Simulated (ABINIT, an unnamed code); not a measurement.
## Converging GW for AlAs (F-43m) in ABINIT

Aim: raise bands and screening cutoff together for AlAs (F-43m) and follow gap and time.

Method: PBE and many-body steps on it, plane waves, in ABINIT 10.8.3.

## (1) Set-up

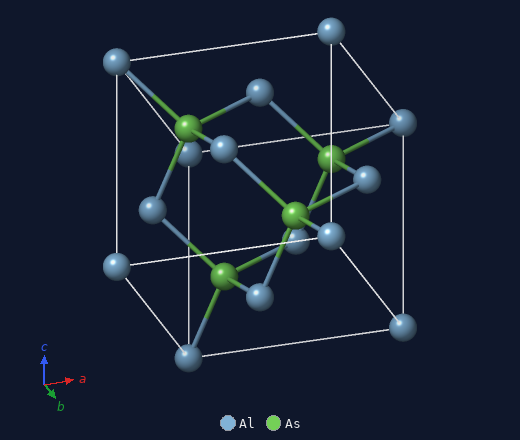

Start, viewed from a free direction; aluminium light blue, arsenic green. This picture shows the conventional cell, with its axes. Bonds to atoms that aren't drawn are left out. Some periodic images of atoms are drawn too.

The cell and positions come from the Crystallography Open Database and are kept as given unless a step says otherwise.

## (2) Empty states on the mesh, 6×6×6 mesh, 424 bands

This step: ABINIT 10.8.3; DFT, PBE, plane waves, norm-conserving pseudopotentials.

The sums over transitions need many empty states on a uniform mesh; this step solves for them.

Contents of run.abi:

```
acell 3*1.0 Angstrom
rprim 
  0.000000000000 2.830400000000 2.830400000000
  2.830400000000 0.000000000000 2.830400000000
  2.830400000000 2.830400000000 -0.000000000000
ntypat 2
znucl 13 33
natom 2
typat 1 2
xred 
  0.000000000000 0.000000000000 0.000000000000
  0.250000000000 0.250000000000 0.250000000000
pp_dirpath "pseudos"
pseudos "Al.upf, As.upf"
ecut 38
ngkpt 6 6 6
nshiftk 1
shiftk 0 0 0
kptopt 1
chksymbreak 0
irdden 1
istwfk *1
nband 424
prtvol 0
optdriver 6
gwr_task "HDIAGO"
paral_kgb 0
occopt 1
indata_prefix "in"
outdata_prefix "out"
tmpdata_prefix "tmp"
```

The run is started by

```bash
OMP_NUM_THREADS=1 mpirun -n 4 abinit run.abi > log
```

Output:

```text
.Version 10.8.3 of ABINIT. v10.8.2 released Aug 2026.

 Symmetries : space group F-4 3 m (#216); Bravais cF (face-center cubic)
[... echo of the input left out ...]
== DATASET  1 ==================================================================
-   mpi_nproc: 4, omp_nthreads: 1 (-1 if OMP is not activated)

--- !DatasetInfo
iteration_state: {dtset: 1, }
dimensions: {natom: 2, nkpt: 16, mband: 424, nsppol: 1, nspinor: 1, nspden: 1, mpw: 3479, }
cutoff_energies: {ecut:  38.0, pawecutdg:  -1.0, }
[...]
Indirect band gap semiconductor
 Fundamental gap:     1.436 (eV)
   VBM:     3.572 (eV) at k: [ 0.0000E+00,  0.0000E+00,  0.0000E+00]
   CBM:     5.009 (eV) at k: [ 5.0000E-01,  5.0000E-01,  0.0000E+00]
 Direct gap:         2.045 (eV) at k: [ 0.0000E+00,  0.0000E+00,  0.0000E+00]

== END DATASET(S) ==============================================================
================================================================================

 -outvars: echo values of variables after computation  --------
           etotal      0.0000000000E+00
            nband         424
             nkpt          16
          spgroup         216
 [... the other variables as echoed above ...]

 Calculation completed.
```

It took 2.2 min on 4 MPI ranks of Arm Neoverse V1, shared host; peak memory 2.8 GiB.

This step gave:

* gap: 1.436 eV
* k of the valence top: 0, 0, 0
* k of the conduction bottom: 0.5, 0.5, 0
* least direct gap: 2.045 eV
* k points computed: 16
* lowest point of the top converged band, above the valence top: 236.7813 eV

On this mesh the gap is 1.436 eV.

The density comes from a self-consistent run that is not shown.

## (3) Screening, 6×6×6 mesh, 59 bands, screening to 114.3 eV

The RPA dielectric matrix is built and inverted for each q.

This step: RPA screening on PBE, plane waves, norm-conserving pseudopotentials.

run.abi, as its differences from that of step 2:

```diff
@@ -20,10 +20,11 @@
 chksymbreak 0
-irdden 1
 istwfk *1
-nband 424
-prtvol 0
-optdriver 6
-gwr_task "HDIAGO"
-paral_kgb 0
 occopt 1
+irdwfk 1
+optdriver 3
+nband 59
+ecuteps 4.2
+inclvkb 2
+awtr 1
+symchi 1
 indata_prefix "in"
```

Output:

```text
.Version 10.8.3 of ABINIT. v10.8.2 released Aug 2026.

 Symmetries : space group F-4 3 m (#216); Bravais cF (face-center cubic)
[... echo of the input left out ...]
== DATASET  1 ==================================================================
-   mpi_nproc: 4, omp_nthreads: 1 (-1 if OMP is not activated)

--- !DatasetInfo
iteration_state: {dtset: 1, }
dimensions: {natom: 2, nkpt: 16, mband: 59, nsppol: 1, nspinor: 1, nspden: 1, mpw: 3479, }
cutoff_energies: {ecut:  38.0, pawecutdg:  -1.0, }
electrons: {nelect:   1.80000000E+01, charge:   0.00000000E+00, occopt:   1.00000000E+00, tsmear:   1.00000000E-02, }

 SCREENING: Calculation of the susceptibility and dielectric matrices

 Based on a program developped by R.W. Godby, V. Olevano, G. Onida, and L. Reining.
 Incorporated in ABINIT by V. Olevano, G.-M. Rignanese, and M. Torrent.
.Using double precision arithmetic ; gwpc =  8

[... cell and pseudopotentials left out ...]
--------------------------------------------------------------------------------

 ==== K-mesh for the wavefunctions ====
 Number of points in the irreducible wedge :    16
[... list of points left out ...]
 Together with 24 symmetry operations and time-reversal symmetry
 yields   216 points in the full Brillouin Zone.

 ==== Q-mesh for the screening function ====
 Number of points in the irreducible wedge :    16
[... list of points left out ...]
 Together with 24 symmetry operations and time-reversal symmetry
 yields   216 points in the full Brillouin Zone.

 setmesh: FFT mesh size selected  =    27x   27x   27
          total number of points  =        19683

 vcoul_init : cutoff-mode = AUXILIARY_FUNCTION
 q-points for optical limit:   1
     1)      0.000010    0.000020    0.000030

- screening: taking advantage of time-reversal symmetry
- Maximum band index for partially occupied states nbvw = 9
- Remaining bands to be divided among processors   nbcw = 50
- Number of bands treated by each node ~12

 Number of electrons calculated from density =   18.0000; Expected =   18.0000
 average of density, n =  0.058817
 r_s =    1.5952
 omega_plasma =   23.3941 [eV]

 calculating chi0 at frequencies [eV] :
  1    0.000000E+00    0.000000E+00
  2    0.000000E+00    2.339413E+01

--------------------------------------------------------------------------------
  q-point number  1        q = ( 0.000000, 0.000000, 0.000000) [r.l.u.]
--------------------------------------------------------------------------------
[... chi0 elements left out ...]
 For q-point:  0.000010 0.000020 0.000030
  dielectric constant =  10.1169
  dielectric constant without local fields =  11.4884

  Average fulfillment of the sum rule on Im[epsilon] for q-point    1 :     48.20  [%]
[... wings left out ...]
  q-point number  2        q = ( 0.166667, 0.000000, 0.000000) [r.l.u.]
--------------------------------------------------------------------------------
[... chi0 elements left out ...]
  Average fulfillment of the sum rule on Im[epsilon] for q-point    2 :     59.68  [%]

 [... 14 further q-points ...]
```

Elapsed: 55 s, on 4 MPI ranks; peak memory 0.85 GiB; 3.7 min of CPU time.

Numbers from this step:

```
ε∞ with local fields, on this mesh, along the program's q direction : 10.12
the same without local fields                                       : 11.49
plasma frequency                                                    : 23.39 eV
plane waves in the screening matrix                                 : 137
```

Local fields lower ε∞ by 12 %.

## (4) 59 bands, 114.3 eV

The self-energy is evaluated for the states that the input lists, and the levels follow from it, in one-shot runs by the linearised quasiparticle equation.

This step: G0W0 on PBE, plane waves, norm-conserving pseudopotentials.

run.abi, as its differences from that of step 3:

```diff
@@ -23,8 +23,17 @@
 irdwfk 1
-optdriver 3
+optdriver 4
 nband 59
+gwcalctyp 0
+ecutsigx 38
+symsigma 1
+nkptgw 2
+kptgw 
+  0.0000000000 0.0000000000 0.0000000000
+  0.5000000000 0.5000000000 0.0000000000
+bdgw 
+  7 13
+  8 11
 ecuteps 4.2
-inclvkb 2
-awtr 1
-symchi 1
+irdscr 1
+ppmodel 1
 indata_prefix "in"
```

Output:

```text
.Version 10.8.3 of ABINIT. v10.8.2 released Aug 2026.

 Symmetries : space group F-4 3 m (#216); Bravais cF (face-center cubic)
[... echo of the input left out ...]
== DATASET  1 ==================================================================
-   mpi_nproc: 4, omp_nthreads: 1 (-1 if OMP is not activated)

--- !DatasetInfo
iteration_state: {dtset: 1, }
dimensions: {natom: 2, nkpt: 16, mband: 59, nsppol: 1, nspinor: 1, nspden: 1, mpw: 3479, }
cutoff_energies: {ecut:  38.0, pawecutdg:  -1.0, }
electrons: {nelect:   1.80000000E+01, charge:   0.00000000E+00, occopt:   1.00000000E+00, tsmear:   1.00000000E-02, }

 SIGMA: Calculation of the GW corrections

 Based on a program developped by R.W. Godby, V. Olevano, G. Onida, and L. Reining.
 Incorporated in ABINIT by V. Olevano, G.-M. Rignanese, and M. Torrent.
.Using double precision arithmetic ; gwpc =  8

[... cell and pseudopotentials left out ...]
--------------------------------------------------------------------------------

 ==== K-mesh for the wavefunctions ====
 Number of points in the irreducible wedge :    16
[... list of points left out ...]
 Together with 24 symmetry operations and time-reversal symmetry
 yields   216 points in the full Brillouin Zone.

 ==== Q-mesh for screening function ====
 Number of points in the irreducible wedge :    16
[... list of points left out ...]
 Together with 24 symmetry operations and time-reversal symmetry
 yields   216 points in the full Brillouin Zone.

 vcoul_init : cutoff-mode = AUXILIARY_FUNCTION
 q-points for optical limit:   1
     1)      0.000010    0.000020    0.000030
 setmesh: FFT mesh size selected  =    45x   45x   45
          total number of points  =        91125

 Number of electrons calculated from density =   18.0000; Expected =   18.0000
 average of density, n =  0.058817
 r_s =    1.5952
 omega_plasma =   23.3941 [eV]

 === KS Band Gaps ===
  >>>> For spin  1
   Minimum direct gap =   2.0450 [eV], located at k-point      :   0.0000  0.0000  0.0000
   Fundamental gap    =   1.4364 [eV], Top of valence bands at :   0.0000  0.0000  0.0000
                                       Bottom of conduction at :   0.5000  0.5000  0.0000
 SIGMA fundamental parameters:
 PLASMON POLE MODEL  1
 number of plane-waves for SigmaX                 3479
 number of plane-waves for SigmaC and W            137
 number of plane-waves for wavefunctions          3479
 number of bands                                    59
 number of independent spin polarizations            1
 number of spinorial components                      1
 number of k-points in IBZ                          16
 number of q-points in IBZ                          16
 number of symmetry operations                      24
 number of k-points in BZ                          216
 number of q-points in BZ                          216
 number of frequencies for dSigma/dE                 9
 frequency step for dSigma/dE [eV]                0.25
 number of omega for Sigma on real axis              0
 max omega for Sigma on real axis  [eV]           0.00
 zcut for avoiding poles [eV]                     0.10

 EPSILON^-1 parameters (SCR file):
 dimension of the eps^-1 matrix on file            137
 dimension of the eps^-1 matrix used               137
 number of plane-waves for wavefunctions          3479
 number of bands                                    59
 number of q-points in IBZ                          16
 number of frequencies                               2
 number of real frequencies                          1
 number of imag frequencies                          1

 matrix elements of self-energy operator (all in [eV])

 Perturbative Calculation

--- !SelfEnergy_ee
iteration_state: {dtset: 1, }
kpoint     : [   0.000,    0.000,    0.000, ]
spin       : 1
KS_gap     :    2.045
QP_gap     :    3.072
Delta_QP_KS:    1.027
data: !SigmaeeData |
     Band     E0 <VxcDFT>   SigX SigC(E0)      Z dSigC/dE  Sig(E)    E-E0       E
        7   3.572 -12.465 -15.110   1.532   0.783  -0.278 -13.337  -0.871   2.701
        8   3.572 -12.465 -15.110   1.532   0.783  -0.278 -13.337  -0.871   2.701
        9   3.572 -12.465 -15.110   1.532   0.783  -0.278 -13.337  -0.871   2.701
       10   5.617 -11.525  -7.852  -3.476   0.792  -0.262 -11.369   0.156   5.773
       11   7.866  -9.431  -4.948  -4.103   0.784  -0.275  -9.133   0.299   8.164
       12   7.866  -9.431  -4.948  -4.103   0.784  -0.275  -9.133   0.299   8.164
       13   7.866  -9.431  -4.948  -4.103   0.784  -0.275  -9.133   0.299   8.164

--- !SelfEnergy_ee
iteration_state: {dtset: 1, }
kpoint     : [   0.500,    0.500,    0.000, ]
spin       : 1
KS_gap     :    3.609
QP_gap     :    4.621
Delta_QP_KS:    1.012
data: !SigmaeeData |
     Band     E0 <VxcDFT>   SigX SigC(E0)      Z dSigC/dE  Sig(E)    E-E0       E
        8   1.400 -11.210 -14.560   2.123   0.768  -0.302 -12.153  -0.942   0.457
        9   1.400 -11.210 -14.560   2.123   0.768  -0.302 -12.153  -0.942   0.457
       10   5.009  -8.331  -4.737  -3.506   0.800  -0.250  -8.261   0.070   5.079
       11   5.873  -8.984  -5.211  -3.524   0.798  -0.254  -8.785   0.199   6.072

== END DATASET(S) ==============================================================
================================================================================

 -outvars: echo values of variables after computation  --------
           etotal      0.0000000000E+00
            nband          59
             nkpt          16
          spgroup         216
 [... the other variables as echoed above ...]

 Calculation completed.
```

Elapsed: 7.5 s, on 4 MPI ranks; peak memory 0.99 GiB; 30 s of CPU time.

Numbers from this step:

```yaml
g0w0_gap_on_the_points_computed: 2.378 eV
starting_gap_on_the_mesh: 1.436 eV
k_of_the_valence_top: 0, 0, 0
k_of_the_conduction_bottom: 0.5, 0.5, 0
z_at_the_valence_top: 0.783
z_at_the_conduction_bottom: 0.8
least_direct_g0w0_gap_on_the_computed_points: 3.072 eV
```

The gap on the mesh goes from 1.44 eV to 2.38 eV, a correction of +0.94 eV.

## (5) Screening, 6×6×6 mesh, 175 bands, screening to 212.2 eV

This step: RPA screening on PBE, plane waves, norm-conserving pseudopotentials.

run.abi, as its differences from that of step 4:

```diff
@@ -23,17 +23,8 @@
 irdwfk 1
-optdriver 4
-nband 59
-gwcalctyp 0
-ecutsigx 38
-symsigma 1
-nkptgw 2
-kptgw 
-  0.0000000000 0.0000000000 0.0000000000
-  0.5000000000 0.5000000000 0.0000000000
-bdgw 
-  7 13
-  8 11
-ecuteps 4.2
-irdscr 1
-ppmodel 1
+optdriver 3
+nband 175
+ecuteps 7.8
+inclvkb 2
+awtr 1
+symchi 1
 indata_prefix "in"
```

Output:

```text
.Version 10.8.3 of ABINIT. v10.8.2 released Aug 2026.

 Symmetries : space group F-4 3 m (#216); Bravais cF (face-center cubic)
[... echo of the input left out ...]
== DATASET  1 ==================================================================
-   mpi_nproc: 4, omp_nthreads: 1 (-1 if OMP is not activated)

--- !DatasetInfo
iteration_state: {dtset: 1, }
dimensions: {natom: 2, nkpt: 16, mband: 175, nsppol: 1, nspinor: 1, nspden: 1, mpw: 3479, }
cutoff_energies: {ecut:  38.0, pawecutdg:  -1.0, }
electrons: {nelect:   1.80000000E+01, charge:   0.00000000E+00, occopt:   1.00000000E+00, tsmear:   1.00000000E-02, }

 SCREENING: Calculation of the susceptibility and dielectric matrices

 Based on a program developped by R.W. Godby, V. Olevano, G. Onida, and L. Reining.
 Incorporated in ABINIT by V. Olevano, G.-M. Rignanese, and M. Torrent.
.Using double precision arithmetic ; gwpc =  8

[... cell and pseudopotentials left out ...]
--------------------------------------------------------------------------------

 ==== K-mesh for the wavefunctions ====
 Number of points in the irreducible wedge :    16
[... list of points left out ...]
 Together with 24 symmetry operations and time-reversal symmetry
 yields   216 points in the full Brillouin Zone.

 ==== Q-mesh for the screening function ====
 Number of points in the irreducible wedge :    16
[... list of points left out ...]
 Together with 24 symmetry operations and time-reversal symmetry
 yields   216 points in the full Brillouin Zone.

 setmesh: FFT mesh size selected  =    32x   32x   32
          total number of points  =        32768

 vcoul_init : cutoff-mode = AUXILIARY_FUNCTION
 q-points for optical limit:   1
     1)      0.000010    0.000020    0.000030

- screening: taking advantage of time-reversal symmetry
- Maximum band index for partially occupied states nbvw = 9
- Remaining bands to be divided among processors   nbcw = 166
- Number of bands treated by each node ~41

 Number of electrons calculated from density =   18.0000; Expected =   18.0000
 average of density, n =  0.058817
 r_s =    1.5952
 omega_plasma =   23.3941 [eV]

 calculating chi0 at frequencies [eV] :
  1    0.000000E+00    0.000000E+00
  2    0.000000E+00    2.339413E+01

--------------------------------------------------------------------------------
  q-point number  1        q = ( 0.000000, 0.000000, 0.000000) [r.l.u.]
--------------------------------------------------------------------------------
[... chi0 elements left out ...]
 For q-point:  0.000010 0.000020 0.000030
  dielectric constant =  10.1410
  dielectric constant without local fields =  11.5039

  Average fulfillment of the sum rule on Im[epsilon] for q-point    1 :     82.30  [%]
[... wings left out ...]
  q-point number  2        q = ( 0.166667, 0.000000, 0.000000) [r.l.u.]
--------------------------------------------------------------------------------
[... chi0 elements left out ...]
  Average fulfillment of the sum rule on Im[epsilon] for q-point    2 :     98.97  [%]

 [... 14 further q-points ...]
```

It took 5.3 min on 4 MPI ranks; peak memory 2.3 GiB; 21 min of CPU time.

This step gave:

```yaml
eps_infinity_with_local_fields_on_this_mesh_along_the_program_s_q_direction: 10.14
the_same_without_local_fields: 11.50
plasma_frequency: 23.39 eV
plane_waves_in_the_screening_matrix: 331
```

[end of part 1 of 2]

[Paths, hosts, dates, memory and timing lines, banners, echoed tables and standing remarks are left out of the program output.]

[Logs are printed without paths, hosts, clocks, repeated set-up lines and the standing remarks that a program may print on its own settings, such as how far it seeks lower states.]

[Runs of the session that timed out or met a known fault of the program may be left out.]

[Hosts, paths, dates, database ids (printed as entryN), source tags and the programs' standing remarks are cut or masked in the printed files.]

[G0W0 gaps are taken among the corrected bands and points alone; a level outside them can change the order at an edge.]

[Where the unnamed code stands beside ABINIT at settings called matched, ABINIT's density can come from a denser mesh and the files from another edition; pairs whose starting gaps differed by over 0.03 eV were left out, so agreement reads better than it is.]
